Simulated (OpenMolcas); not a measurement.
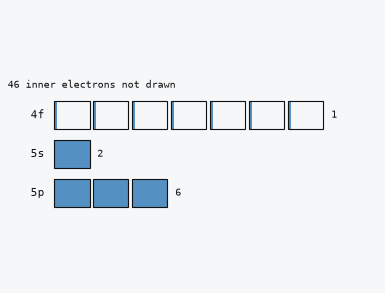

The outer shells of the leading configuration of the lowest level: a box for each of the 2l + 1 orbitals, shaded by the share of the shell that is filled, with the electron count at the right.

**Pr⁴⁺: multiconfigurational calculation**

System: Pr⁴⁺, among 8 point charges of −0.25 e at 2.56 Å, hexagonal bipyramid (D6h), axial distortion 1.17, whose field is part of the energies.
Method: state-averaged CASSCF, active space 1 electron in the shell 4f, basis ANO-RCC-VDZP, DKH2 scalar Hamiltonian, spin-orbit coupling by RASSI with atomic mean-field integrals (OpenMolcas).

Summary:

| quantity | value |
| --- | --- |
| outcome | converged |
| energy of the lowest spin-free term | −9228.69679 hartree |
| energy of the lowest spin-orbit level | −9228.70494 hartree |
| largest spread among components of a term | 0.0 cm⁻¹ |
| hardware | 1 thread of Arm Neoverse V1, 24 GiB of memory available, shared host |
| wall time | 2.2 s |

Remarks:

Limits: point charges have no covalency.

Input:
```
&GATEWAY
Coord
1

Pr 0.0 0.0 0.0
Basis=ANO-RCC-VDZP
Group=XYZ
NoMove
AngMom=0.0 0.0 0.0
AMFI
XField
4 Angstrom 0
2.560000 0.000000 0.000000 -0.250000
1.280000 2.217025 0.000000 -0.250000
1.280000 -2.217025 0.000000 -0.250000
0.000000 0.000000 2.995200 -0.250000
&SEWARD
&RASSCF
FileOrb=start.orb
Symmetry=2
Spin=2
nActEl=1 0 0
Inactive=15 12
Ras2=0 7
CIRoot=7 7 1
SDav=7
CIMx=300
Iter=120 100
PrWF=0.3
OrbListing=Nothing
MaxOrb=0
>>> COPY $Project.JobIph JOB001
&RASSI
NrOfJobIphs=1 7
1 2 3 4 5 6 7
IphNames
JOB001
EJob
SpinOrbit
DIPRint=1.0
SOCoupling=1000.0
Subsets=2
Property=9
'ANGMOM' 1 'ANGMOM' 2 'ANGMOM' 3 'MLTPL  1' 1 'MLTPL  1' 2 'MLTPL  1' 3
'AMFI' 1 'AMFI' 2 'AMFI' 3
SOProperty=3
'ANGMOM' 1 'ANGMOM' 2 'ANGMOM' 3
```

The file start.orb holds starting orbitals from an earlier step. A driver script formed the levels outside the program, from RASSI's spin-orbit matrix and the active-space energies, averaged over the components of each term or state.

Command:
```bash
OMP_NUM_THREADS=1 MOLCAS_MEM=2252 MOLCAS_PROJECT=a pymolcas a.inp > a.log  # once for each step of the input, in one work folder
```

The program's output (extracts):
```
--- SEWARD ---
Basis set label: PR.ANO-RCC...7S6P4D2F1G.

      Electronic valence basis set:
      ------------------
      Associated Effective Charge  59.000000 au
      Associated Actual Charge     59.000000 au
      Nuclear Model: Point charge

      Shell  nPrim  nBasis  Cartesian Spherical Contaminant
         s      25       7        X
         p      22       6        X
         d      15       4                 X
         f      11       2                 X
         g       4       1                 X
                  Relativistic Douglas-Kroll-Hess integrals:
                    - DKH order of Hamiltonian: 2
                    - DKH order of Properties : 0
                  Atomic mean-field integrals
--- RASSCF ---
Wave function specifications:
      -----------------------------

      Number of closed shell electrons          54
      Number of electrons in active shells       1
      Max number of holes in RAS1 space          0
      Max nr of electrons in RAS3 space          0
      Number of inactive orbitals               27
      Number of active orbitals                  7
      Number of secondary orbitals              34
      Spin quantum number                      0.5
      State symmetry                             2
Orbital specifications:
      -----------------------

      Symmetry species                           1   2
                                                ag  au
      Frozen orbitals                            0   0
      Inactive orbitals                         15  12
      Active orbitals                            0   7
      RAS1 orbitals                              0   0
      RAS2 orbitals                              0   7
      RAS3 orbitals                              0   0
      Secondary orbitals                        21  13
      Deleted orbitals                           0   0
      Number of basis functions                 36  32
      Number of CSFs                             7
      Number of root(s) required                 7
      Iter CI   SX   CI       RASSCF       Energy    max ROT     max BLB   max BLB  Level Ln srch  Step   QN
          iter iter root      energy       change     param      element    value   shift minimum  type update
 Nr of preliminary CI iterations:   1
      Total energies have been shifted. Add                -9000.00 au
        1   1    7    0  -228.39098941    0.00E+00   1.78E-01*  11  24 2 -4.52E-01*  0.00   0.00    SX    NO
        2   1    6    0  -228.68564465   -2.95E-01* -7.16E-02   14  27 1  8.91E-02*  0.04   0.00    SX    NO
        3   1    5    0  -228.69502580   -9.38E-03* -3.36E-02   11  24 2 -1.76E-02*  0.00   0.00    SX    NO
        4   1    5    0  -228.69610506   -1.08E-03* -1.52E-02   11  24 1  8.42E-03*  0.01   0.00    SX    NO
        5   1    5    0  -228.69629298   -1.88E-04*  4.65E-03   12  25 1 -3.42E-03*  0.00   0.68    QN   YES
        6   1    4    0  -228.69634490   -5.19E-05*  2.92E-03   15  21 2 -2.29E-04*  0.00   1.01    QN   YES
        7   1    4    0  -228.69634464    2.67E-07* -2.51E-03   15  21 2  2.76E-04*  0.00   0.46    SX   YES
        8   1    4    0  -228.69634534   -7.02E-07*  9.14E-04   15  21 2 -1.58E-04*  0.00   0.65    QN   YES
        9   1    3    0  -228.69634563   -2.95E-07* -8.75E-06   11  15 2 -9.98E-06   0.00   1.00    QN   YES
       10   1    3    0  -228.69634563   -1.38E-10  -1.43E-05   11  15 2 -4.54E-06   0.00   1.61    QN   YES
      Convergence after 10 iterations
       11   1    3    0  -228.69634563   -3.64E-11  -1.43E-05   16  22 2 -1.58E-06   0.00   1.61    QN   YES
      Natural orbitals and occupation numbers for root  1
      sym 2:  -0.000000   0.000000  -0.000000   1.000000   0.000000   0.000000  -0.000000
      Natural orbitals and occupation numbers for root  2
      sym 2:   0.000000  -0.000000  -0.000000  -0.000000   1.000000   0.000000   0.000000
      Natural orbitals and occupation numbers for root  3
      sym 2:  -0.000000   0.000000   1.000000   0.000000  -0.000000  -0.000000  -0.000000
::    RASSCF root number  1 Total energy:  -9228.69678925
::    RASSCF root number  2 Total energy:  -9228.69672817
::    RASSCF root number  3 Total energy:  -9228.69672817
::    RASSCF root number  4 Total energy:  -9228.69648194
::    RASSCF root number  5 Total energy:  -9228.69648194
::    RASSCF root number  6 Total energy:  -9228.69564325
::    RASSCF root number  7 Total energy:  -9228.69556671
--- RASSI ---
SPIN-FREE ENERGIES:
  (Shifted by EMIN (a.u.) =      -9228.6967892474)

 SF State       Relative EMIN(au)   Rel lowest level(eV)    D:o, cm**(-1)      L_eff

     1             0.0000000000        0.0000000000              0.0000         3.0
     2             0.0000610749        0.0016619339             13.4044         3.0
     3             0.0000610749        0.0016619339             13.4044         3.0
     4             0.0003073090        0.0083623033             67.4465         3.0
     5             0.0003073090        0.0083623033             67.4465         3.0
     6             0.0011459974        0.0311841792            251.5174         3.0
     7             0.0012225354        0.0332668824            268.3155         3.0
     Dipole printing threshold changed to   1.00000000E+00
Eigenvalues of complex Hamiltonian:
   -----------------------------------
  (Shifted by EMIN (a.u.) =      -9228.6967892474)

 SO State       Relative EMIN(au)   Rel lowest level(eV)    D:o, cm**(-1)     J-value

     1            -0.0081513107        0.0000000000              0.0000         2.5
     2            -0.0081513107        0.0000000000              0.0000         2.5
     3            -0.0079507902        0.0054564401             44.0092         2.1
     4            -0.0079507902        0.0054564401             44.0092         2.1
     5            -0.0071414240        0.0274804166            221.6445         1.2
     6            -0.0071414240        0.0274804166            221.6445         1.2
     7             0.0061655919        0.3895827653           3142.1969         3.5
     8             0.0061655919        0.3895827653           3142.1969         3.5
     9             0.0062722190        0.3924842387           3165.5989         3.2
    10             0.0062722190        0.3924842387           3165.5989         3.2
    11             0.0065805026        0.4008730619           3233.2593         2.6
    12             0.0065805026        0.4008730619           3233.2593         2.6
    13             0.0073305121        0.4212818608           3397.8674         1.4
    14             0.0073305121        0.4212818608           3397.8674         1.4
Weights of the five most important spin-orbit-free states for each spin-orbit state.

 SO State  Total energy (au)           Spin-free states, spin, and weights
 -------------------------------------------------------------------------------------------------------
    1        -0.008151       1 0.5  0.4307    2 0.5  0.2847    3 0.5  0.2847    5 0.5  0.0000    4 0.5  0.0000
    2        -0.008151       1 0.5  0.4307    2 0.5  0.2847    3 0.5  0.2847    5 0.5  0.0000    4 0.5  0.0000
    3        -0.007951       4 0.5  0.3536    5 0.5  0.3536    3 0.5  0.1464    2 0.5  0.1464    1 0.5  0.0000
    4        -0.007951       4 0.5  0.3536    5 0.5  0.3536    3 0.5  0.1464    2 0.5  0.1464    1 0.5  0.0000
    5        -0.007141       6 0.5  0.4228    7 0.5  0.4184    5 0.5  0.0794    4 0.5  0.0794    1 0.5  0.0000
    6        -0.007141       6 0.5  0.4228    7 0.5  0.4184    5 0.5  0.0794    4 0.5  0.0794    1 0.5  0.0000
    7         0.006166       1 0.5  0.5693    2 0.5  0.2153    3 0.5  0.2153    4 0.5  0.0000    6 0.5  0.0000
    8         0.006166       1 0.5  0.5693    2 0.5  0.2153    3 0.5  0.2153    4 0.5  0.0000    6 0.5  0.0000
    9         0.006272       3 0.5  0.3536    2 0.5  0.3536    4 0.5  0.1464    5 0.5  0.1464    1 0.5  0.0000
   10         0.006272       3 0.5  0.3536    2 0.5  0.3536    4 0.5  0.1464    5 0.5  0.1464    1 0.5  0.0000
   11         0.006581       5 0.5  0.4204    4 0.5  0.4204    6 0.5  0.0877    7 0.5  0.0715    1 0.5  0.0000
   12         0.006581       5 0.5  0.4204    4 0.5  0.4204    6 0.5  0.0877    7 0.5  0.0715    1 0.5  0.0000
```

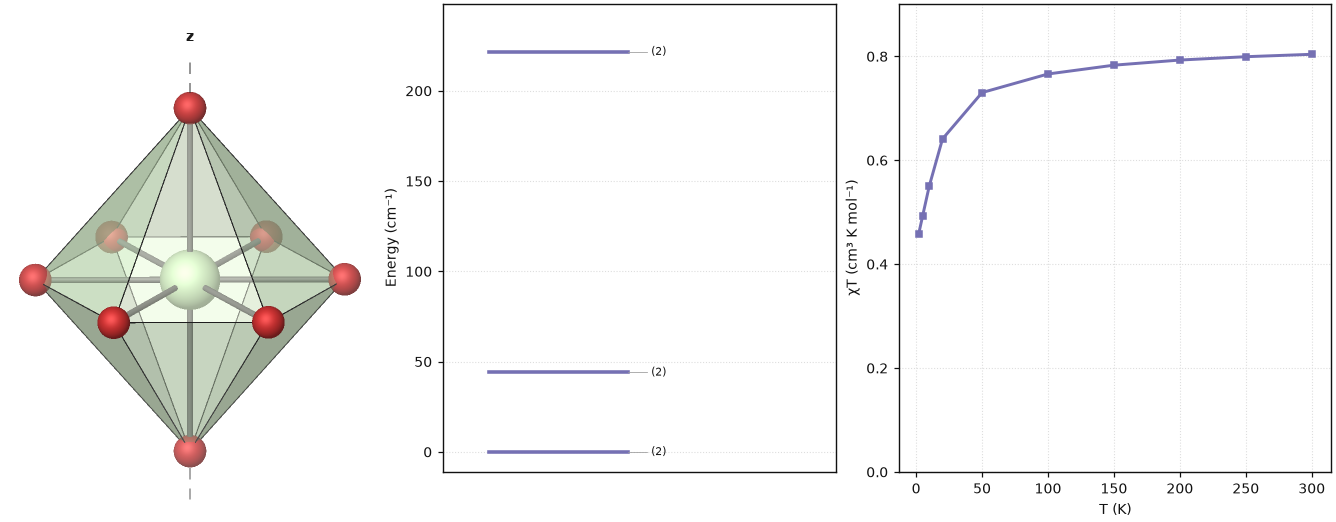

Pr⁴⁺ (4f) among 8 point charges of −0.25 e at 2.56 Å, arranged as: hexagonal bipyramid (D6h), axial distortion 1.17, with its levels and susceptibility. Labels give the representation in O, Td, D4 or D3 as the site allows (double group for half-integer spin) where it could be assigned and, in brackets, the degeneracy; spin-free states, where drawn, share the zero of the spin-orbit levels. Powder susceptibility by Van Vleck's formula. The ground level is a Kramers doublet, 100 % from states of spin multiplicity 2, effective J = 2.50, with |mJ| = 1/2 the largest share (100 %). Its principal g values are 0.86, 2.57 and 2.57, easy-plane. The next level lies at 44 cm⁻¹. The lowest J multiplet spreads over 222 cm⁻¹. χT is 0.459 cm³ K mol⁻¹ at 2 K and 0.804 at 300 K, an effective moment of 2.54 μB.
